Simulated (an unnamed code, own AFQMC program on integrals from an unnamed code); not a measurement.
# SiH3Cl (singlet): quantum Monte Carlo beside coupled cluster at distance Cl1–H2 along a hydrogen transfer = 1.450 Å, cc-pVTZ, part 2 of 2

unnamed code, Gaussian basis, and an in-house AFQMC program on its integrals; all values are calculated; cc-pVTZ, frozen cores.

## Step 13: Phaseless AFQMC, single-determinant trial on RHF

It reads the integrals that the CCSD(T) run on this determinant wrote.

Command:

```
$ afqmc ham --method phaseless --trial hf --walkers 2100 --populations 20 --least-time 40 --time-step 0.005 --steps-per-block 20 --equilibration-blocks 112 --max-blocks 4000 --target-error 0.0011 --factor-cut 1e-05 --seed 5746 --taylor-order 6
```

The log of the run:

```text
orbitals 100  electrons 7 7  factors 621 of 633
reference energy -750.09507437 Eh
CCSD correlation -0.37500753 Eh in 13 cycles, weight of the determinant in the CISD state 0.8285
energy of the start -750.095075 Eh
 block  time / (1/Eh)  mean weight  energy / Eh
     1     0.100  1.0018  -750.181865
     2     0.200  1.0029  -750.243491
     3     0.300  1.0020  -750.288651
     4     0.400  1.0024  -750.323327
     5     0.500  1.0017  -750.351204
     6     0.600  1.0013  -750.370051
     7     0.700  1.0016  -750.386764
     8     0.800  1.0013  -750.402834
     9     0.900  1.0011  -750.416223
    10     1.000  1.0008  -750.426626
    19     1.900  1.0001  -750.460540
    28     2.800  0.9998  -750.478125
    37     3.700  1.0007  -750.481751
    46     4.600  1.0002  -750.483042
    55     5.500  1.0002  -750.489429
    64     6.400  1.0000  -750.490270
    73     7.300  1.0005  -750.485702
    82     8.200  0.9999  -750.485379
    91     9.100  0.9998  -750.483703
   100    10.000  0.9999  -750.488332
   109    10.900  0.9998  -750.494779
   118    11.800  0.9996  -750.486343
   127    12.700  1.0001  -750.481956
   136    13.600  1.0002  -750.496328
   145    14.500  0.9994  -750.497074
   154    15.400  1.0003  -750.493140
   163    16.300  0.9991  -750.492956
   172    17.200  1.0004  -750.490759
   181    18.100  1.0001  -750.490009
   190    19.000  1.0004  -750.493630
   199    19.900  1.0005  -750.493271
   208    20.800  0.9996  -750.491433
   217    21.700  1.0006  -750.483458
   226    22.600  0.9999  -750.492765
   235    23.500  1.0003  -750.489954
   244    24.400  1.0002  -750.487357
   253    25.300  1.0001  -750.485739
   262    26.200  0.9997  -750.483581
   271    27.100  1.0002  -750.489095
   280    28.000  1.0000  -750.487791
   289    28.900  0.9996  -750.493384
   298    29.800  0.9995  -750.486818
   307    30.700  0.9995  -750.492416
   316    31.600  1.0004  -750.482851
   325    32.500  1.0003  -750.493327
   334    33.400  1.0001  -750.495910
   343    34.300  1.0002  -750.496055
   352    35.200  0.9995  -750.489593
   361    36.100  1.0000  -750.494565
   370    37.000  0.9998  -750.494192
error from the spread of 20 populations
energy -750.489951 +/- 0.001046 Eh
```

Hardware: 1 × NVIDIA H100 80GB HBM3 with 2 threads of AMD EPYC 7R13 (Zen 3), shared host.

Energy -20421.8719 ± 0.0285 eV. Caveats: constraint bias not in the error.

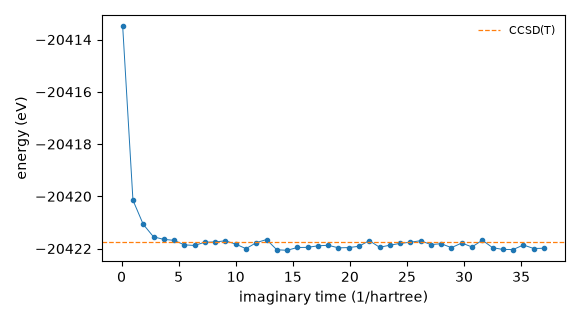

Block energies along the walk.

## Step 14: UHF

Contents of in.yaml:

```yaml
crystal:
  periodic: [false, false, false]
  atoms:
    - {symbol: Cl, position_ang: [-1.450998, 0.026478, 0.000000]}
    - {symbol: H, position_ang: [-0.000998, 0.026478, 0.000000]}
    - {symbol: Si, position_ang: [1.668002, 0.026478, 0.000000]}
    - {symbol: H, position_ang: [2.280182, -0.847806, 1.090012]}
    - {symbol: H, position_ang: [2.280182, -0.847806, -1.090012]}
basis:
  gaussian: {orbitals: cc-pVTZ}
magnetization: {spin_polarized: true, initial_magnetization: 0}
hamiltonian: {xc: hf}
output: {orbitals: {seedname: orbitals}}
```

Command:

```
$ dft run in.yaml --threads 1 --pin off --events-out ev --progress --plain --max-ram 15360MiB --backend cuda --devices 0, --max-vram 18GiB
```

The log of the run:

```text
Functional definition: HF
  name "HF"
  cite "Fock, Z. Phys. 61, 126 (1930) doi:10.1007/BF01340294"
  parent pbe
  exchange = exact_x
  correlation = 0
906 factors; their error is unknown
mean field evaluation 1: about -20409.4050 eV, gradient 1.1e1 eV
mean field evaluation 2: about -20410.3818 eV, gradient 5.6e0 eV
mean field evaluation 4: about -20410.5850 eV, gradient 4.7e-1 eV
mean field evaluation 8: about -20411.1253 eV, gradient 7.1e-1 eV
mean field evaluation 16: about -20411.2542 eV, gradient 9.5e-1 eV
mean field -20411.47244273 eV, -750.1077768775 hartree, gradient 1.3e-5 eV, S^2 0.658514; 1 other end points of the search recorded, 0 dependent functions left out
reference -20411.47244273 eV, -750.1077768775 hartree; 17, 17 occupied and 93, 93 virtual orbitals, 906 factors
Total energy: -20411.47244273 eV, -750.1077768775 hartree
```

It took 1.1 s on 1 × NVIDIA H100 80GB HBM3 with 1 thread of AMD EPYC 7R13 (Zen 3), shared host; peak host memory 1.9 GiB.

From the report: ⟨S²⟩ of the determinant 0.659 (pure singlet: 0.00). The determinant is far from a pure spin state, so its energy mixes those of several spin states (harmless only where they are near-degenerate, as at dissociation).

## Step 15: CCSD(T) on UHF

Edit in.yaml of step 14 so:

```diff
@@ -11,3 +11,2 @@
 magnetization: {spin_polarized: true, initial_magnetization: 0}
-hamiltonian: {xc: hf}
-output: {orbitals: {seedname: orbitals}}
+correlation: {method: ccsd_t, electrons: outside_noble_gas, hamiltonian_folder: ham}
```

Same command.

The log of the run, cut to the lines that bear on the results:

```text
Functional definition: HF
  name "HF"
  cite "Fock, Z. Phys. 61, 126 (1930) doi:10.1007/BF01340294"
  parent pbe
[...]
633 factors; integrals over basis functions are off by at most 1.3e-3 eV
[...]
mean field -20411.47297300 eV, -750.1077963643 hartree, gradient 2.9e-6 eV, S^2 0.658514; 4 other end points of the search recorded, 0 dependent functions left out
determinant -20411.47297300 eV, -750.1077963643 hartree, with singles and doubles -20421.32981738 eV, -750.4700287141 hartree
determinant -20408.58627221 eV, -750.0017120670 hartree, with singles and doubles -20418.10509788 eV, -750.3515224583 hartree
determinant -20408.55329896 eV, -750.0005003226 hartree, with singles and doubles -20418.02668590 eV, -750.3486408711 hartree
determinant -20411.12678988 eV, -750.0950743694 hartree, with singles and doubles -20421.46044113 eV, -750.4748290486 hartree
10 core orbitals not correlated: weight in the atoms' cores, before any rotation towards them, 1.000 or more for the frozen orbitals, at most 0.000 for the correlated occupied ones
reference -20411.47297300 eV, -750.1077963643 hartree; 7, 7 occupied and 93, 93 virtual orbitals, 633 factors
second order -8.45400936 eV of doubles, -0.00000000 eV of singles
cycle   1  -9.74100784 eV  change   -4.7e-1 eV  update   2.4e-2
[...]
cycle  12  -9.80092100 eV  change   -2.9e-6 eV  update   1.7e-5
perturbative correction -0.42481196 eV, -0.0156115515 hartree
Total energy: -20421.69870595 eV, -750.4835851193 hartree
```

It took 3 s on 1 × NVIDIA H100 80GB HBM3 with 1 thread of AMD EPYC 7R13 (Zen 3), shared host; peak host memory 1.9 GiB.

From the report: ⟨S²⟩ of the determinant 0.659 (pure singlet: 0.00); correlation -10.2257 eV; T1 0.064; largest double amplitude 0.12. The determinant is far from a pure spin state, so its energy mixes those of several spin states (harmless only where they are near-degenerate, as at dissociation).

This run also writes the integrals to the folder ham.

## Step 16: CCSDT(Q) on UHF

Edit in.yaml of step 15 so:

```diff
@@ -11,2 +11,2 @@
 magnetization: {spin_polarized: true, initial_magnetization: 0}
-correlation: {method: ccsd_t, electrons: outside_noble_gas, hamiltonian_folder: ham}
+correlation: {method: ccsdt_q, electrons: outside_noble_gas}
```

The command is unchanged.

The log of the run, cut to the lines that bear on the results:

```text
Functional definition: HF
  name "HF"
  cite "Fock, Z. Phys. 61, 126 (1930) doi:10.1007/BF01340294"
  parent pbe
[...]
1349 factors; integrals over basis functions are off by at most 1.9e-7 eV
[...]
mean field -20411.47299469 eV, -750.1077971616 hartree, gradient 2.0e-6 eV, S^2 0.658515; 4 other end points of the search recorded, 0 dependent functions left out
determinant -20411.47299469 eV, -750.1077971616 hartree, with singles and doubles -20421.32985693 eV, -750.4700301675 hartree
determinant -20408.58629939 eV, -750.0017130661 hartree, with singles and doubles -20418.10514745 eV, -750.3515242800 hartree
determinant -20408.55332311 eV, -750.0005012099 hartree, with singles and doubles -20418.02672836 eV, -750.3486424317 hartree
determinant -20411.12681022 eV, -750.0950751169 hartree, with singles and doubles -20421.46048507 eV, -750.4748306634 hartree
10 core orbitals not correlated: weight in the atoms' cores, before any rotation towards them, 1.000 or more for the frozen orbitals, at most 0.000 for the correlated occupied ones
reference -20411.47299469 eV, -750.1077971616 hartree; 7, 7 occupied and 93, 93 virtual orbitals, 1349 factors
second order -8.45403905 eV of doubles, -0.00000000 eV of singles
cycle   1  -9.26472286 eV  change   -8.1e-1 eV  update   9.4e-2
[...]
cycle  28  -10.32429220 eV  change   -6.6e-7 eV  update   4.2e-7
perturbative correction -0.03728101 eV, -0.0013700518 hartree
Total energy: -20421.83456790 eV, -750.4885779537 hartree
```

It took 37 s on 1 × NVIDIA H100 80GB HBM3 with 1 thread of AMD EPYC 7R13 (Zen 3), shared host; peak host memory 1.9 GiB.

From the report: ⟨S²⟩ of the determinant 0.659 (pure singlet: 0.00); correlation -10.3616 eV; T1 0.094; largest double amplitude 0.22. The determinant is far from a pure spin state, so its energy mixes those of several spin states (harmless only where they are near-degenerate, as at dissociation).

## Step 17: All levels side by side

On the RHF determinant, counted from CCSDT(Q) (a yardstick, not exact):

| level | energy (eV) | from CCSDT(Q) (kcal/mol) | statistical error (kcal/mol) |
| --- | --- | --- | --- |
| HF | -20411.1268 | +246.96 |  |
| MP2 | -20420.2011 | +37.70 |  |
| CCSD | -20421.3313 | +11.64 |  |
| CCSD(T) | -20421.7643 | +1.66 |  |
| CCSDT(Q) | -20421.8361 | 0.00 |  |
| Phaseless AFQMC, CISD trial, step 0.005, 2100 walkers | -20421.8103 | +0.59 | 0.13 |
| Phaseless AFQMC, single-determinant trial, step 0.005, 2100 walkers | -20421.8719 | -0.83 | 0.66 |

The functionals' totals stand on their own zeros and serve differences with other points: PBE -20438.186 eV; r2SCAN -20445.756 eV; PBE0 -20439.821 eV; B3LYP -20448.616 eV; wB97M-V -20445.772 eV; B2PLYP -20440.360 eV.

## Step 18: Outcome

What follows sums up all 2 parts.

| quantity | value |
| --- | --- |
| CCSD(T) on RHF from CCSDT(Q) | +1.66 kcal/mol |
| Phaseless AFQMC, CISD trial on RHF from CCSDT(Q) | +0.59 ± 0.13 kcal/mol |
| Phaseless AFQMC, single-determinant trial on RHF from CCSDT(Q) | -0.83 ± 0.66 kcal/mol |

**Reading.** On RHF the phaseless walk with the CISD trial lies +0.59 kcal/mol from CCSDT(Q), 5 times its error bar. Error bars are statistical and leave out the constraint, the time step and what remains of the start.
